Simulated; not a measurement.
Single-point calculation, with input and output: CoO

CoO (2 atoms in the cell), computed with DFT r2SCAN+U, scalar-relativistic, plane waves, PAW, Ueff = 3.32 eV on Co d, no spin polarisation.

The structure derives from a Materials Project entry. It belongs to a series of runs on one base structure; here: volume nm: 1.04 V/V0.

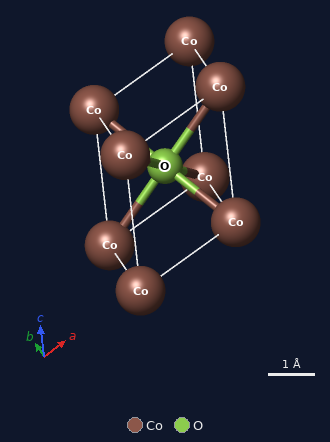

The input geometry (ball-and-stick view of the cell of the calculation, seen slightly off an axis). An atom can appear more than once, as a periodic image. Near neighbours in the periodic cell (some may lie outside the picture): Co has 6 O at 2.15 Å; O has 6 Co at 2.15 Å.

**Input**
```yaml
crystal:
  lattice:
    - [1.5252806262, 0.8806211801, 2.4720348897]
    - [-1.5252806262, 0.8806211801, 2.4720348897]
    - [0.0, -1.7612423603, 2.4720348897]
  atoms:
    - { symbol: Co, position: [0.0, 0.0, 0.0] }
    - { symbol: O, position: [0.5, 0.5, 0.5] }
basis:
  ecutwfc: 500
kpoints:
  mp_grid: { grid: [12, 12, 12] }
hamiltonian:
  xc: r2scan
  hubbard: { sites: [{ species: Co, l: d, u_eff: 3.32 }] }
scf:
  occupations: { method: gaussian, width: 0.02 }
output:
  forces: true
  stress: true
  eigenvalues: true
```

Machine: 1 thread of AMD EPYC (Zen 5), 32 GiB of memory available, shared host.

Launched with:
```bash
dft run input.yaml --threads 1 --pin off --max-ram 2560MiB --backend cpu --events-out ev --progress --plain --runs-dir out
```

**Log**
```
Co: projections on atomic orbitals take those of the free atom [Ne] 3s2 3p6 3d7 4s2, of charge +0.00 (hamiltonian.pseudopotentials.projection_atoms); the dataset's partial waves leave at most 1.4e-6 of an orbital's norm unspanned inside its sphere
O: projections on atomic orbitals take those of the free atom [He] 2s2 2p4, of charge +0.00 (hamiltonian.pseudopotentials.projection_atoms); the dataset's partial waves leave at most 1.9e-8 of an orbital's norm unspanned inside its sphere
Engine: dft, x86_64-unknown-linux-gnu
Pseudopotentials: kind: paw
Pseudopotential: Co, paw, valence charge 17, recommended cutoff 500 eV (meta_gga), Co.paw
Pseudopotential: O, paw, valence charge 6, recommended cutoff 500 eV (meta_gga), O.paw
Functional definition: r2SCAN
  parameter k0 = 0.174
  parameter k1 = 0.065
  parameter a1 = 4.9479
  exchange = r2scan_x(k0 = k0, k1 = k1, a1 = a1)
  correlation = r2scan_c
Crystal: 2 atoms, lattice volume = 19.923 Å³
Basis set: ecut = 500 eV, 531 PW (Γ), exchange–correlation on 96×96×96 points (64 copies of the dense FFT grid, shifted against one another)
Bands: 16, of which v1, the nominal top of the filled ones, is band 12 counted from 1 (11 counted from 0)
Symmetry: 12 space group operations
Space group: R-3m (ITA 166), of the structure as read, at distance tolerance 2.7e-5 Å
k-points: 189 of 1728
Non-local potential: Co, projectors of the file, l = 0: 3, l = 1: 2, l = 2: 3, l = 3: 1
Non-local potential: O, projectors of the file, l = 0: 2, l = 1: 2, l = 2: 1
PAW form: soft (Blöchl's): semilocal exchange-correlation on the pseudo side does not see the compensation charge
PAW frozen core: Co, regenerated for the run's functional (the file was generated under x = pbe(κ = 0.804, μ = 0.2195149727645171), c = pbe(β = 0.06672455060314922))
PAW frozen core: O, regenerated for the run's functional (the file was generated under x = pbe(κ = 0.804, μ = 0.2195149727645171), c = pbe(β = 0.06672455060314922))
PAW one-centre angular grid: Co, 590 points (default); XC on 160 Gauss nodes
PAW one-centre angular grid: O, 302 points (default); XC on 160 Gauss nodes
Initial density: superposition of atomic densities (chi_scale 0.1, normalization cell, long waves kept (reshape's long-wave potential 0.00 eV rms))
Initial wavefunctions: pseudopotential atomic-orbital guess
Functional: x = r2scan, c = r2scan; τ floored in thin density (d = 2e-4 eV/Å³)
SCF iter   1: F=—  HF=-5700.134948 eV  |F-HF|=—  |Δ(HF+E_count)|=         —  Δρ=5.87e-1  dr2=5.64e1  dr2_τ=1.01e0  ethr=3.10e-3  ⟨swp⟩=5.0  Hψ=13742  notcnv=0
preconditioner: auto → none  [insulator: Δε(μ)=0.026 eV  Ē_g=13.278 eV  σ=0.020 eV  W_gap=0.62  n_scr=8 (ndim 8)  ℏωp=32.2 eV  f_vac=0.000  D(μ)=0.96/eV (n_scr^D=14)  ε∞_Penn≈6.9]
SCF iter   2: F=—  HF=-5735.109931 eV  |F-HF|=—  |Δ(HF+E_count)|=    3.50e1  Δρ=1.30e0  dr2=2.33e2  dr2_τ=8.63e0  ethr=3.10e-3  ⟨swp⟩=4.2  Hψ=10396  notcnv=0  defer=109  recentre
SCF iter   3: F=—  HF=-5696.104280 eV  |F-HF|=—  |Δ(HF+E_count)|=    3.90e1  Δρ=1.97e-1  dr2=5.03e0  dr2_τ=4.45e-1  ethr=3.10e-3  ⟨swp⟩=3.9  Hψ=9475  notcnv=0  defer=86
SCF iter   4: F=—  HF=-5696.372932 eV  |F-HF|=—  |Δ(HF+E_count)|=   2.69e-1  Δρ=1.44e-1  dr2=2.83e0  dr2_τ=1.14e-1  ethr=3.10e-3  ⟨swp⟩=2.3  Hψ=5440  notcnv=0  defer=81
SCF iter   5: F=—  HF=-5696.739542 eV  |F-HF|=—  |Δ(HF+E_count)|=   3.67e-1  Δρ=4.94e-2  dr2=4.45e-1  dr2_τ=2.54e-2  ethr=3.10e-3  ⟨swp⟩=2.8  Hψ=6611  notcnv=0  defer=82
SCF iter   6: F=—  HF=-5696.690784 eV  |F-HF|=—  |Δ(HF+E_count)|=   4.88e-2  Δρ=3.98e-2  dr2=2.63e-1  dr2_τ=1.07e-2  ethr=1.94e-3  ⟨swp⟩=2.0  Hψ=5202  notcnv=0  defer=82
SCF iter   7: F=—  HF=-5696.674119 eV  |F-HF|=—  |Δ(HF+E_count)|=   1.67e-2  Δρ=2.03e-2  dr2=6.99e-2  dr2_τ=3.02e-3  ethr=1.14e-3  ⟨swp⟩=2.1  Hψ=3686  notcnv=0  defer=84
SCF iter   8: F=—  HF=-5696.669027 eV  |F-HF|=—  |Δ(HF+E_count)|=   5.09e-3  Δρ=3.62e-3  dr2=2.21e-3  dr2_τ=1.04e-4  ethr=3.04e-4  ⟨swp⟩=2.0  Hψ=5275  notcnv=0  defer=84
SCF iter   9: F=—  HF=-5696.669069 eV  |F-HF|=—  |Δ(HF+E_count)|=   4.17e-5  Δρ=5.44e-4  dr2=3.53e-5  dr2_τ=7.09e-7  ethr=9.60e-6  ⟨swp⟩=2.5  Hψ=4824  notcnv=0  defer=84
SCF iter  10: F=—  HF=-5696.669072 eV  |F-HF|=—  |Δ(HF+E_count)|=   3.05e-6  Δρ=4.02e-4  dr2=2.61e-5  dr2_τ=8.01e-7  ethr=1.53e-7  ⟨swp⟩=2.0  Hψ=3909  notcnv=0  defer=84
SCF iter  11: F=-5696.669069 eV  HF=-5696.669069 eV  |F-HF|=1.23e-8  |Δ(HF+E_count)|=   3.31e-6  Δρ=1.26e-5  dr2=1.74e-8  dr2_τ=7.24e-10  ethr=4.35e-10  ⟨swp⟩=7.0  Hψ=17842  notcnv=0
SCF 1 converged in 11 iterations: F = -5696.669069 eV  dr2 = 1.74e-8
  greatest PAW one-centre occupation: 1.004 electrons in one spin orbital (limit 2), on the Co atom at site 0 (counted from 0), in its partial waves of l = 1
```

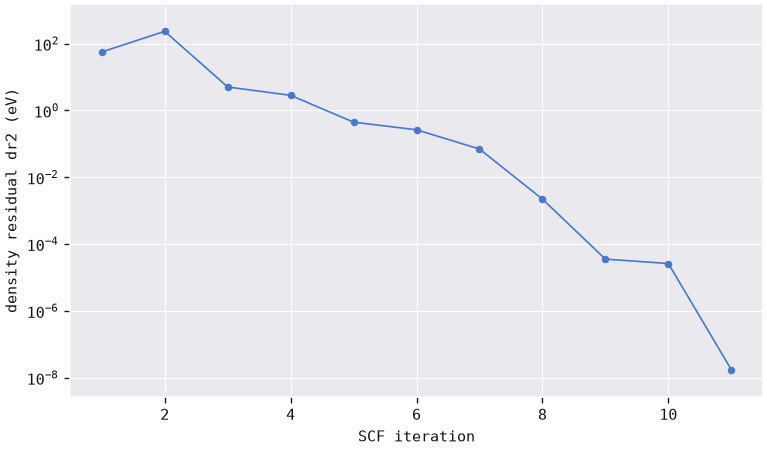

Convergence of the self-consistent field: density residual dr2 against the SCF iteration. The residual comes down, with one marked jump up, by a factor of about 4, at step 2.

```
SCF converged after 11 iterations
Free energy (F): -5696.669069 eV
Harris-Foulkes:  -5696.669069 eV  (|F-HF|=1.23e-8)
Internal energy: -5696.668454 eV  (E = F + TS)
E sigma→0 (E₀):  -5696.668761 eV
Entropy (-TS):   -0.000614 eV (-0.307 meV/atom)
Fermi energy:    13.488558 eV
--- Per-component energies (eV) ---
  E_band       = -348.330500
  E_kinetic    = 618.878337
  E_local      = -3491.719192  (includes V_loc(G=0)·N_el)
  E_nonlocal   = 517.005822
  E_hartree    = 1437.243748
  E_xc         = -226.288868
  E_vxc        = -327.820386  (∫ρ·V_xc dr)
  E_hubbard    = 1.613197  (on-site DFT+U / exact-exchange correction)
  E_vhub       = -9.293478  (the Hubbard potential's part of the band-sum identity)
  E_paw        = -1688.092693  (= ΣΔE_a)
  E_vpaw       = -550.390900  (= ΣTr[D̂ρ^β])
  E_aug_tail   = 0.001153  (compensation charges beyond the density's cutoff)
  E_vtau       = 20.528523  (kinetic-family band-sum trace: ∫τ·v_τ [+ j·A + Jᵃ·Aᵃ] dr)
  E_ewald      = -2864.982810
  E_core_change = -0.327147  (= ΣΔE_core)
  E_smearing   = -0.000614  (= −TS)
  E_closure    = 0.000000  (closes the sum)
  Σ components = -5696.669069   (vs F -5696.669069, Δ=0.00e0)
--- Forces (eV/Å), atoms counted from 1 ---
  atom   1  Co     0.00000000     0.00000000    -0.00000000
  atom   2  O      0.00000000    -0.00000000    -0.00000000
  max |Σ_I F_I| component: 5.52e-30 eV/Å
--- Stress (GPa, compression-positive) ---
      -28.782733       0.000000      -0.000000
       -0.000000     -28.782733      -0.000000
        0.000000      -0.000000     -27.373460
  P = ⅓ Tr σ = -28.3130 GPa (-283.130 kbar)
--- Band table (eV; the first three rows and the last of 189) ---
  k-point 0: bands = ["-85.1914", "-47.0821", "-47.0821", "-47.0757", "-8.1465", "9.4931", "9.4931", "9.5245", "9.6631", "9.6631", "9.7107", "12.6638", "12.6638", "14.5652", "30.5500", "31.8531"]
  k-point 1: bands = ["-85.1912", "-47.0843", "-47.0824", "-47.0762", "-8.0824", "8.8306", "9.2460", "9.2831", "9.7770", "9.8093", "9.9335", "12.8782", "12.8782", "15.0248", "29.1397", "31.6348"]
  k-point 2: bands = ["-85.1906", "-47.0904", "-47.0832", "-47.0773", "-7.9024", "7.7586", "8.8079", "8.8483", "9.9324", "9.9608", "10.1346", "13.3862", "13.3880", "16.0666", "27.1545", "30.7759"]
  k-point 188: bands = ["-85.1890", "-47.1114", "-47.0870", "-47.0870", "-7.0489", "4.8393", "7.6479", "7.6479", "10.4949", "10.4949", "10.9271", "15.0304", "15.0304", "18.7430", "23.1485", "27.2264"]
Occupation matrices written to [file]
```

**Summary**

| quantity | value |
| --- | --- |
| outcome | converged |
| space group (tolerance 0.01 Å) | R-3m (166) |
| electrons treated | 23 |
| free energy | −5696.6691 eV |
| Fermi energy | 13.489 eV |
| gap on the k-point mesh | none (metallic) |
| pressure | −28.31 GPa |
| largest force (length of the vector) | under 0.001 eV/Å |
| wall time | 4.5 s |
| peak memory | 0.51 GiB |

The run has no spin polarisation, so a magnetic state may lie lower. The cell is under a tension of 28 GPa at this level, so it is not at its equilibrium volume.
